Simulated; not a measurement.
# Charge state −2 of Zn_C in CaZnC2O6 (R-3), part 2 of 2

Wanted: the geometry of Zn_C at charge −2 in CaZnC2O6 (R-3), and the states that it brings. We take a cell of 80 host atoms with 1 C taken out and 1 Zn put in.

Plane-wave PAW DFT, PBEsol; relaxation and single points of a defect supercell at fixed charge in a uniform background.

So far: Set-up; Relaxing the atoms, PBEsol.

### Step 2. Relaxing the atoms, PBEsol (continued)

Level of this step: plane-wave PAW DFT, PBEsol; relaxation of all atoms of a defect supercell at fixed charge in a uniform background.

Step by step:

```
step  energy less that of the first step (eV)  largest force component (eV/Å)
   1                                   0.0000                         57.2538
   2                                 -19.8649                         20.4805
   3                                 -27.3202                          6.1392
   4                                 -29.0317                          0.5882
   5                                 -29.2756                          0.3066
   6                                 -29.2930                          0.2588
   7                                 -29.3114                          0.0624
   8                                 -29.3145                          0.0550
   9                                 -29.3153                          0.0617
  10                                 -29.3171                          0.0399
  11                                 -29.3220                          0.0762
  12                                 -29.3314                          0.0723
  13                                 -29.3479                          0.0871
  14                                 -29.3727                          0.1001
  15                                 -29.4021                          0.1078
  16                                 -29.4307                          0.1634
  17                                 -29.4517                          0.3634
  18                                 -29.4738                          0.3046
  19                                 -29.4958                          0.2116
  20                                 -29.5080                          0.0349
  21                                 -29.5090                          0.0138
```

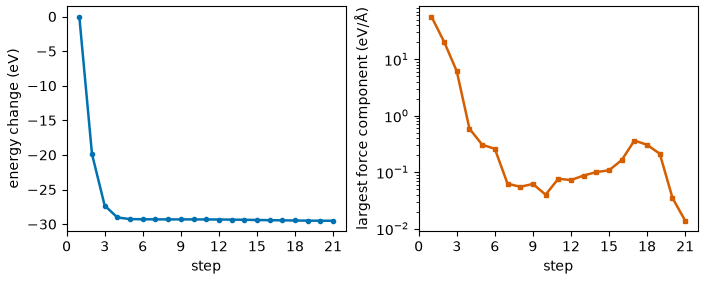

Energy and largest force along the relaxation.

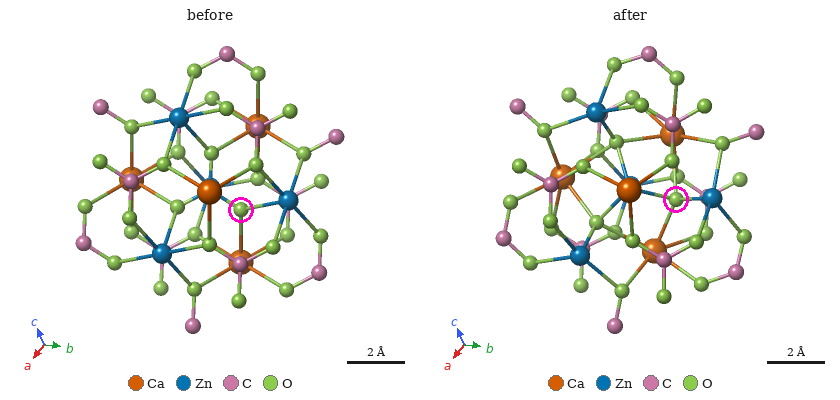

Before and after: the atoms that start within 5 Å of the centre. O35, which moves most, is ringed if it is among them.

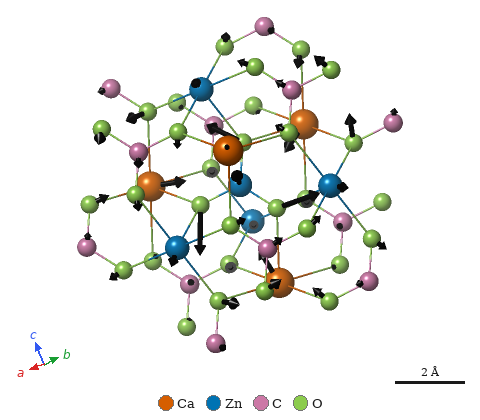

Displacements in the relaxation from the typed sites near the centre, exaggerated, the mean shift taken out; the longest in the cell stands for 0.68 Å.

The atoms that moved most (Å, from the sites as typed, ahead of the random displacement, the mean shift of all atoms taken out):

```
atom      dx      dy      dz  length
 O35  -0.610  -0.057  -0.305   0.685
 O57   0.255   0.556  -0.303   0.683
  O6   0.354  -0.499  -0.303   0.683
Zn13  -0.001   0.001   0.541   0.541
Ca41  -0.374   0.135   0.156   0.428
Ca21   0.303   0.257   0.156   0.427
Ca71   0.070  -0.391   0.155   0.427
 O37  -0.081  -0.291   0.258   0.397
```

The largest force component ends at 0.0138 eV/Å, within the tolerance of 0.02 eV/Å. The energy fell by 29.51 eV, counted from the randomly displaced start.

Neighbours of Zn13 at the end:

```
atom  distance (Å)
 O35         1.889
 O57         1.889
  O6         1.889
 O58         2.592
 O39         2.592
 O10         2.597
Zn32         2.969
Zn52         2.970
 Zn2         2.971
Ca21         3.011
Ca71         3.011
Ca41         3.012
```

### Step 3. Single point

The relaxed structure is kept and the sampling changed to a 2×2×2 shifted mesh. This run also reports how far each state near the gap is spread.

The sampling is now a 2×2×2 shifted mesh.

Input file qm2.point/input.yaml:

```yaml
crystal:
  checkpoint: "../qm2.relax.run"
  host: checkpoint
total_charge: -2
basis:
  ecutwfc: 420
  xc_grid: 2
hamiltonian:
  xc: pbesol
kpoints:
  mp_grid: { grid: [2, 2, 2], shift: [0.5, 0.5, 0.5] }
scf:
  occupations: { method: fermi_dirac, width: 0.01 }
  max_iter: 80
output:
  forces: true
  eigenvalues: true
  charged_corrections:
    epsilon: [3.38, 3.38, 2.61]
    static_epsilon: [10.54, 10.54, 8.61]
    defect_position: [0.378862, 0.378862, 0.878862]
  eigenstates: { localisation: true }
  populations: true
  band_densities: [{ bands: [v1, v1] }, { bands: [c1, c1] }]
  write_density: true
  write_potential: true
  volumetric_format: npy
checkpoint:
  read: "../qm2.relax.run"
  write: "../qm2.point.run"
  compress: false
  write_wavefunctions: false
  write_every: 100000
```

Launch:

```sh
$ dft run input.yaml --threads 4 --pin off --max-ram 7536MiB --backend cpu --events-out ev --progress --plain --runs-dir out
```

Numbers of over 12 decimals in the logs are rounded to 6 here.

The program printed:

```text
[...]
crystal.checkpoint: the structure is that of <dir>, a `relax` run, at its step 21: its result, under pbesol at a charge of -2 e; 80 atoms read, 0 with a starting moment; crystal.structure_sha256 for this input is
[...]
Crystal: 80 atoms, lattice volume = 851.613 Å³
Basis set: ecut = 420 eV, 16631 PW (Γ), exchange–correlation on 162×162×162 points (8 copies of the dense FFT grid, shifted against one another)
Bands: 349, of which v1, the nominal top of the filled ones, is band 269 counted from 1 (268 counted from 0)
Symmetry: 1 space group operations
[...]
k-points: 4 of 8 (time reversal used)
[...]
Stability of the state it starts from, as read at its close in the unpolarized treatment: not read negative (Ritz values of 1 − χ₀K, real part plus size of imaginary part, from 1.1 to 1.4, by its mixing steps under no symmetry)
[...]
iter 1 solved again at ethr=4.89e-7 eV; its pass at ethr=3.10e-3 eV (dr2=2.63e-3 eV) is discarded
[...]
SCF iter   7: F=-74511.132246 eV  HF=-74511.132246 eV  |F-HF|=1.54e-8  |Δ(HF+E_count)|=   1.12e-7  Δρ=2.55e-6  dr2=5.11e-8  ethr=1.86e-11  ⟨swp⟩=15.0  Hψ=11583  notcnv=0
SCF 1 converged in 7 iterations: F = -74511.132246 eV  dr2 = 5.11e-8
[...]
SCF converged after 7 iterations
Free energy (F): -74511.132246 eV
[...]
Internal energy: -74511.132246 eV  (E = F + TS)
E sigma→0 (E₀):  -74511.132246 eV
Fermi energy:    8.205632 eV
[...]
--- Forces (eV/Å), atoms counted from 1 ---
  atom   1  Ca    -0.00064940     0.00026180     0.00166165
  atom   2  Zn     0.00356174    -0.00152687    -0.00022471
  [... 3 atoms left out ...]
  atom   6  O     -0.01143348     0.00889200    -0.00835840
  [... 3 atoms left out ...]
  atom  10  O      0.00378391    -0.00472588     0.00059886
  [... 2 atoms left out ...]
  atom  13  Zn     0.00054614    -0.00201156     0.03644530
  [... 7 atoms left out ...]
  atom  21  Ca     0.01288124     0.00442116     0.00085625
  [... 13 atoms left out ...]
  atom  35  O      0.01301340     0.00589803    -0.00921703
  [... 3 atoms left out ...]
  atom  39  O     -0.00644573    -0.00050890     0.00140512
  [... 1 atom left out ...]
  atom  41  Ca    -0.01090893     0.00834030     0.00094452
  [... 15 atoms left out ...]
  atom  57  O     -0.00128598    -0.01481968    -0.00932295
  atom  58  O      0.00266429     0.00543934     0.00095941
  [... 12 atoms left out ...]
  atom  71  Ca    -0.00167848    -0.01343630     0.00086772
  [... 9 atoms left out ...]
  max |Σ_I F_I| component: 9.81e-5 eV/Å
[...]
F Makov-Payne    = n/a  (the rows are of the electrons' constant alone; dft place-levels tells what screens the charge)
[...]
--- Band table (eV) ---
[...]
[... further k-points left out ...]
--- Löwdin populations: 80 sites ---
  site symbol       q [e]
     0     Ca      8.3041
     1     Zn     10.5353
  [... 3 atoms left out ...]
     5      O      7.2758
  [... 3 atoms left out ...]
     9      O      6.6497
  [... 2 atoms left out ...]
    12     Zn     10.5987
  [... 7 atoms left out ...]
    20     Ca      8.3104
  [... 13 atoms left out ...]
    34      O      7.2758
  [... 3 atoms left out ...]
    38      O      6.6499
  [... 1 atom left out ...]
    40     Ca      8.3104
  [... 15 atoms left out ...]
    56      O      7.2757
    57      O      6.6500
  [... 12 atoms left out ...]
    70     Ca      8.3104
  [... 9 atoms left out ...]
  spilling = 0.010969 (of n_electrons = 538.000000)
--- Band densities, each state counted as filled ---
  window                                       electrons  max residual (eV)  cut levels
  bands: [v1, v1]                               2.000000             2.9e-9           0
  bands: [c1, c1]                               2.000000             1.3e-4           0
```

Run time: 49 s. Hardware: 4 threads of INTEL XEON PLATINUM 8581C at 2.30GHz (Emerald Rapids), shared host; peak memory 5.1 GiB; 3.1 min of CPU time.

Under PBEsol at a 2×2×2 shifted mesh the largest force component on this structure is 0.04 eV/Å.

States next to the filling edge at the first k-point, on the run's own zero (eigenstates.tsv). The participation number counts the atoms that a state is spread over, of 80; bands count from 0.

```
spin  band  energy (eV)  occupation  participation  largest share on  share
both   263        5.806        2.00           13.5                O6   0.15
both   264        6.024        2.00            8.9               O35   0.19
both   265        6.060        2.00           11.8               O57   0.17
both   266        6.061        2.00           11.9                O6   0.16
both   267        6.680        2.00            5.6               O35   0.30
both   268        6.682        2.00            5.6                O6   0.30
both   269        9.657        0.00           48.6              Zn62   0.05
both   270        9.931        0.00           53.1              Zn62   0.04
both   271       10.495        0.00           42.7               C63   0.07
both   272       10.628        0.00           17.0               C14   0.18
both   273       10.656        0.00           18.7                C3   0.15
```

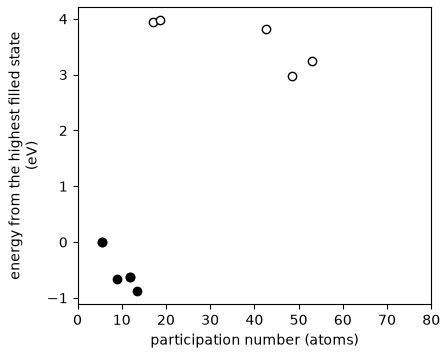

States next to the filling edge at the first k-point: energy against spread. Filled marks are occupied, open marks empty.

Under PBEsol at the first k-point of a 2×2×2 shifted mesh, the highest filled state is spread over 6 of 80 atoms, and the lowest empty one, 2.98 eV above it, is spread over 49 of 80 atoms.

Löwdin populations of the atoms near the centre, and their excess over far atoms of the same element, which can also hold differences between inequivalent host sites (the log counts sites from 0):

```
atom  distance from the centre (Å)  electrons  excess
Zn13                          0.54     10.599   0.083
  O6                          1.70      7.276   0.621
 O35                          1.71      7.276   0.621
 O57                          1.72      7.276   0.621
Ca21                          2.71      8.310   0.006
Ca41                          2.72      8.310   0.006
Ca71                          2.72      8.310   0.006
 O39                          3.00      6.650  -0.005
```

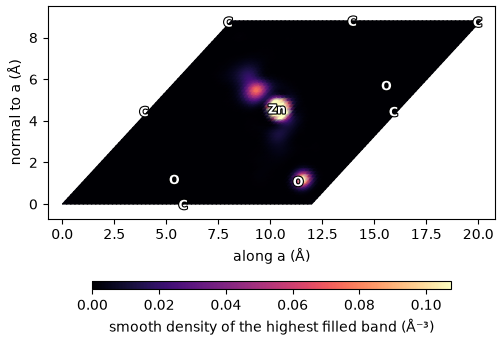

Smooth density of the highest filled band in the ac plane at fractional y = 0.379, through the centre, with atoms of C and Zn and O within 0.45 Å of it.

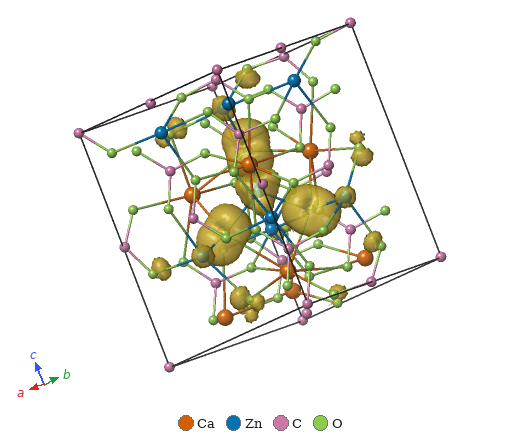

Surface of smooth density of the highest filled band = 0.03 Å⁻³, which holds about 70 % of the integral of its size. Bonds to atoms that aren't drawn are left out.

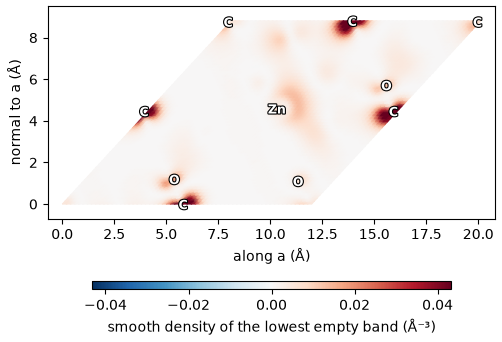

Smooth density of the lowest empty band in the ac plane at fractional y = 0.379, through the centre, with atoms of C and Zn and O within 0.45 Å of it.

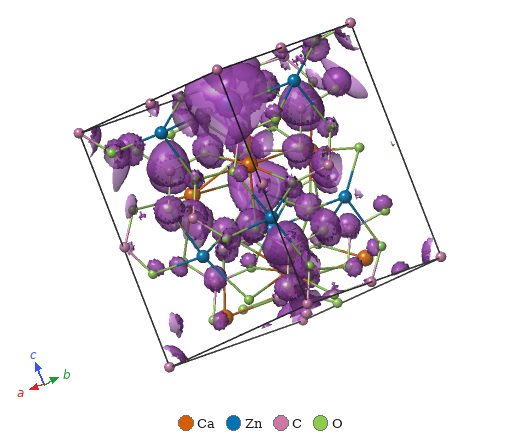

Surfaces of smooth density of the lowest empty band = ±0.0086 Å⁻³, which hold about 50 % of the integral of its size. The two colours are the two signs. Bonds to atoms that aren't drawn are left out.

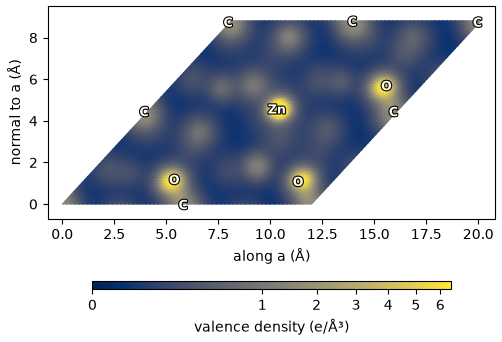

Valence density in the ac plane at fractional y = 0.379, through the centre, with atoms of C and Zn and O within 0.45 Å of it. It is the smooth field of the valence electrons, not physical close to the nuclei. The colour scale is stretched toward low values.

From the caveats of place-levels on the PBEsol run of this state at a 2×2×2 shifted mesh, each cut to its opening words:

- charge −2: it parts from the run at its places by a charge that spreads by about 2.4 Å along one vector (1.4 Å or more is wide), by its potential at epsilon [3.38, 3.38, [...]
- charge −2: its alignment with the host at atomic sites is doubtful: the mean over the far sites moves by +0.0592 eV from their farther parts to their nearer, more than [...]
- charge −2: the far atoms show a dipole or second moment of the defect's charge, for which the correction takes or leaves out 0.31 eV: further moments aren't read, and the [...]
- charge −2: its displacements don't fall off away from the defect: farther atoms stand 0.086 Å off the host's places

### Step 4. Results

```yaml
charge: −2
total_moment: none, the run has no spin polarisation
energy_gained_in_the_first_finished_relaxation_of_this_state_as_set_up: 29.51 eV, from the randomly displaced start
largest_displacement_from_the_ideal_sites: 0.68 Å
neighbours_of_zn13: O 1.89, O 1.89, O 1.89, O 2.59, O 2.59, O 2.60 Å
move_of_zn13_off_its_site: 0.54 Å
highest_filled_state_at_the_first_k_point: spread over 6 of 80 atoms
lowest_empty_state_at_the_first_k_point: 2.98 eV above it, spread over 49 of 80 atoms
```

**Reading.** At charge −2 the cell relaxes by 29.51 eV from its start (a figure that depends in part on that start) in its first finished relaxation; after the last one (PBEsol) atoms stand up to 0.68 Å from the ideal sites; at the first k-point the highest filled state is spread over 6 of 80 atoms and the lowest empty one lies 2.98 eV above it. place-levels (PBEsol) holds charge −2 at 0 μB, and puts (−1/−2) at 1.14 eV above the valence top, with a gap of 4.05 eV. The energy fell by 29.509 eV from the randomly displaced start; against the sites as typed, O35 ends farthest off, by 0.68 Å, once the mean shift is taken out. Against a neutral run at the same places, place-levels reads the difference in charge as wide (2.42 Å where it is widest against the cell, wide from 1.40 Å); the carrier so read can be that of either run. Keep in mind: PBEsol makes the gap too small and tends to spread out bound carriers.

[Logs are printed without paths, hosts, clocks, repeated set-up lines and the standing remarks that a program may print on its own settings, such as how far it seeks lower states.]

[Hosts, paths, dates, database ids (printed as entryN), source tags and the programs' standing remarks are cut or masked in the printed files.]

[A defect's name tells the site on which it was built; relaxed atoms can leave that site.]

[For some hosts the program warned that the k-mesh of the response run may be too coarse for force constants and the static dielectric constant; such warnings are not shown here.]
